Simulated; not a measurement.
## STM study: W(100) (Fm-3m bulk, 4 atomic planes (those closer than 0.6 Å count as one), 6 Å) with one Pb in place of W in a 2 × 2 cell

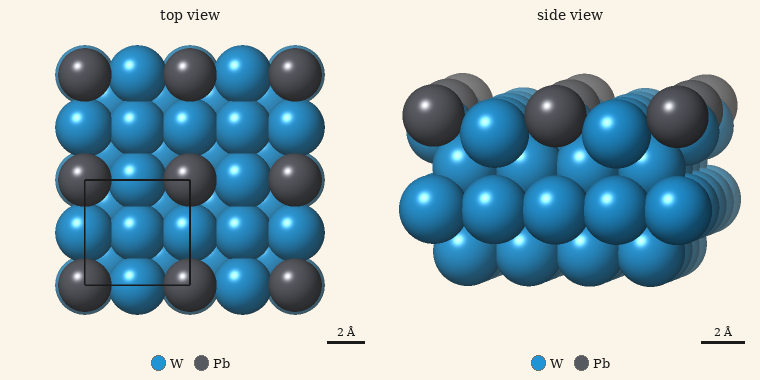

The relaxed structure from above and from the side.

The calculation used DFT PBEsol, scalar-relativistic, plane waves, PAW. Cutoff 420 eV, 10 × 10 k-points, Gaussian smearing 0.1 eV, dipole correction. The slab is a cut without reconstruction beyond its cell, at the source's lattice constants, with its lower half held fixed and the rest relaxed. The defects repeat every 5.7 Å and interact, so states at the Fermi level and the work function belong to this dense array. This isn't the element's usual bcc form. No spin polarisation. Spin–orbit coupling is left out; with W and Pb it can shift levels and gaps. The run warns that the functional's potential is rough in the thin density of the vacuum, where the tip is; weak contrasts and barriers may feel it.

Model: Tersoff–Hamann, s-wave tip, no tip–sample forces. Bias windows are sharp sums over the levels of the k mesh.

```
CELL_PARAMETERS angstrom
5.74171 0.00000 0.00000
0.00000 5.74171 0.00000
0.00000 0.00000 24.09000
ATOMIC_POSITIONS crystal
W 0.25000 0.25000 0.37360
W 0.25000 0.75000 0.37360
W 0.75000 0.25000 0.37360
W 0.75000 0.75000 0.37360
W 0.00000 0.00000 0.45787
W 0.00000 0.50000 0.45787
W 0.50000 0.00000 0.45787
W 0.50000 0.50000 0.45787
W 0.24521 0.24521 0.53749
W 0.24521 0.75479 0.53749
W 0.75479 0.24521 0.53749
W 0.75479 0.75479 0.53749
Pb 0.00000 0.00000 0.64009
W 0.00000 0.50000 0.60625
W 0.50000 0.00000 0.60625
W 0.50000 0.50000 0.60488
```

The last single point took 6.2 min on 4 threads of Arm Neoverse N1 (shared host), peak memory 3.8 GiB.

## 1. The defect in the image

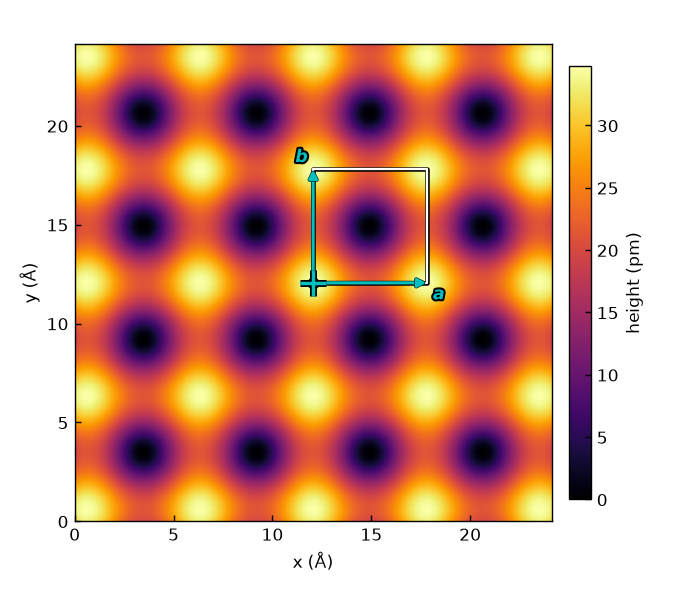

Constant-current image at a set point of 1.4 × 10⁻⁵ e/Å³, sample bias −1.00 V, of W(100) (Fm-3m bulk, 4 atomic planes (those closer than 0.6 Å count as one), 6 Å) with one defect or adsorbate in every 2 × 2 cell; the cross marks its site, and a white outline, where drawn, is that cell.

Question: The feature is Pb in place of W. How does it appear?

Answer: Its site appears as a protrusion about 31 pm above the mean of the area farther than 3.2 Å from it. The brightest spots lie over the Pb dopant; the darkest points are over the W atoms 0.8 Å below the top plane away from the dopant.

## 2. One image

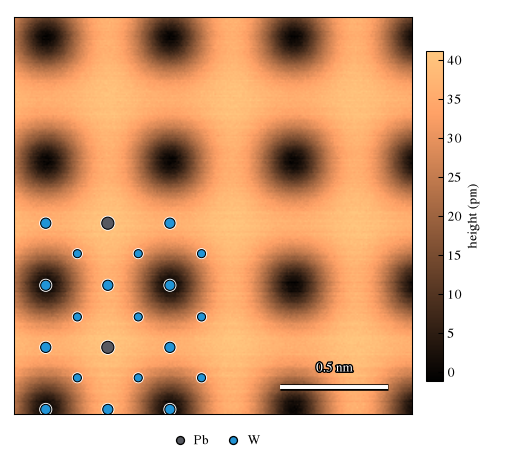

Constant-current image at a set point of 9.0 × 10⁻⁷ e/Å³ of this surface, sample bias −0.50 V. The atoms seen from above are drawn over one corner (deeper ones smaller). Noise was added to mimic a scan.

Question: What lies under the maxima and minima of this image?

Answer: The brightest spots lie over the Pb dopant; the darkest points are over the W atoms 0.8 Å below the top plane away from the dopant. The corrugation is 40 pm at a mean tip height of 5.0 Å.

## 3. Approach curves

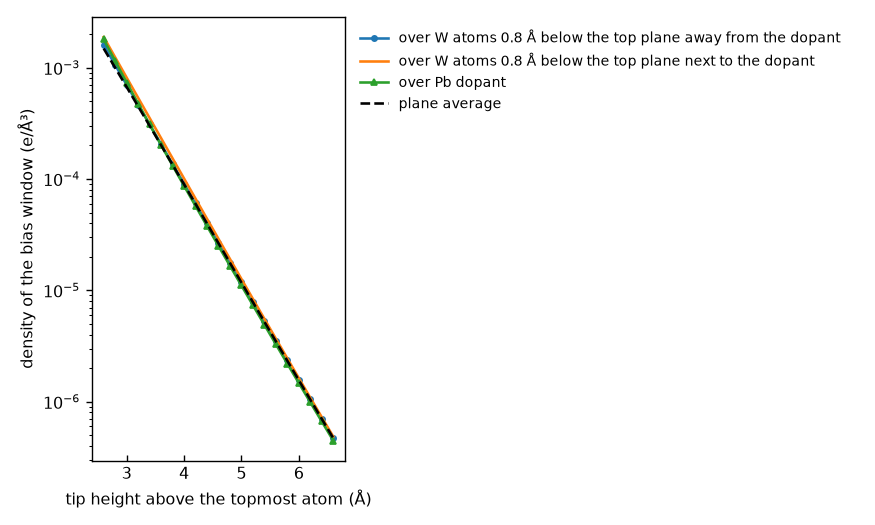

Approach curves over this surface at a sample bias of +1.50 V.

Question: How fast does the current decay, and what apparent barrier height does that imply?

Answer: Near 4 Å the plane average falls as exp(−2.03 z/Å), a factor of 7.6 per ångström, which gives an apparent barrier of 3.9 eV (0.952 eV Å² times the slope squared). The vacuum level lies 4.06 eV above zero bias. The upper edge of the window lies 2.56 eV under it. The apparent barrier is well above 2.56 eV. At 4 Å the 0.50 eV of states nearest the upper edge carry 41 % of the density.

## 4. Barrier map

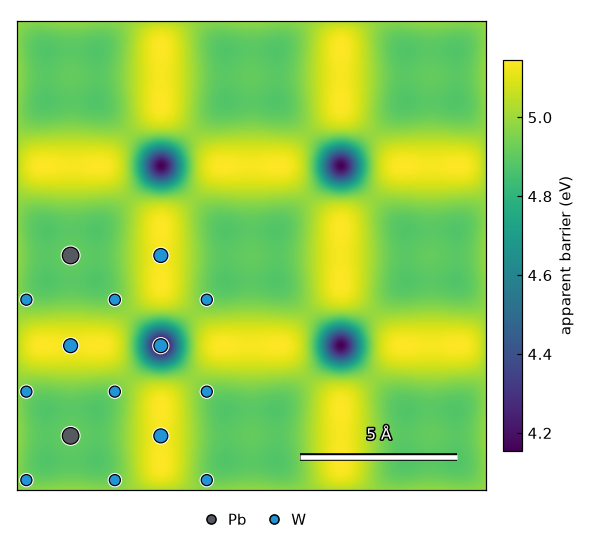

Map of the apparent barrier height, 0.952 eV Å² × (d ln I/dz)², 3.8 Å above this surface at −0.25 V; lighter colours are higher.

Question: Where is the apparent barrier highest and lowest, and over what range?

Answer: It is highest, 5.1 eV, over the W atoms 0.8 Å below the top plane next to the dopant, and lowest, 4.2 eV, over the W atoms 0.8 Å below the top plane away from the dopant. The vacuum level lies 4.06 eV above zero bias.

## 5. Bias series

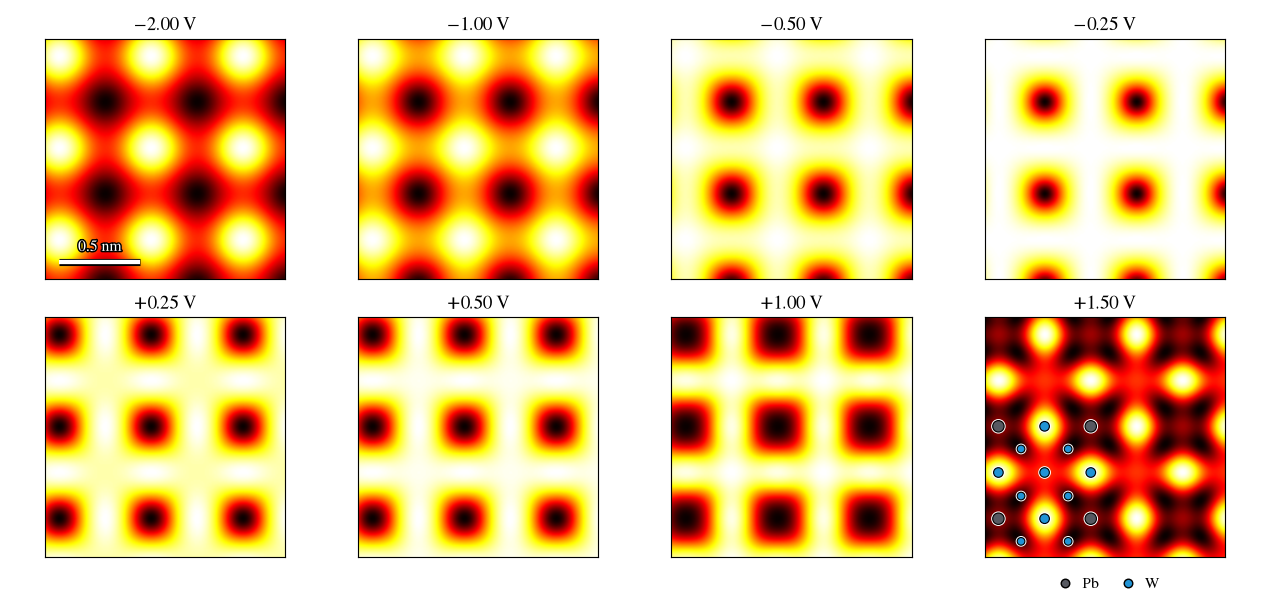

Constant-current images of this surface at 8 sample biases, each on its own colour scale; the last has the atoms seen from above drawn over one corner (deeper ones smaller).

Question: How do the images change with bias?

Answer:
| bias | set point (e/Å³) | corrugation | brightest over |
| --- | --- | --- | --- |
| −2.00 V | 2.2 × 10⁻⁵ | 33 pm | Pb dopant |
| −1.00 V | 1.4 × 10⁻⁵ | 35 pm | Pb dopant |
| −0.50 V | 9.1 × 10⁻⁶ | 47 pm | Pb dopant |
| −0.25 V | 5.9 × 10⁻⁶ | 76 pm | Pb dopant and W atoms 0.8 Å below the top plane next to the dopant |
| +0.25 V | 1.2 × 10⁻⁵ | 50 pm | W atoms 0.8 Å below the top plane next to the dopant |
| +0.50 V | 2.4 × 10⁻⁵ | 47 pm | all the W atoms 0.8 Å below the top plane |
| +1.00 V | 5.3 × 10⁻⁵ | 23 pm | all the W atoms 0.8 Å below the top plane |
| +1.50 V | 9.0 × 10⁻⁵ | 9 pm | W atoms 0.8 Å below the top plane next to the dopant |

The slab has states at the Fermi level, so this model gives a current down to small biases. Its work function (top face) is 4.06 eV.

The weakest contrasts here depend on the k mesh and on the tip.
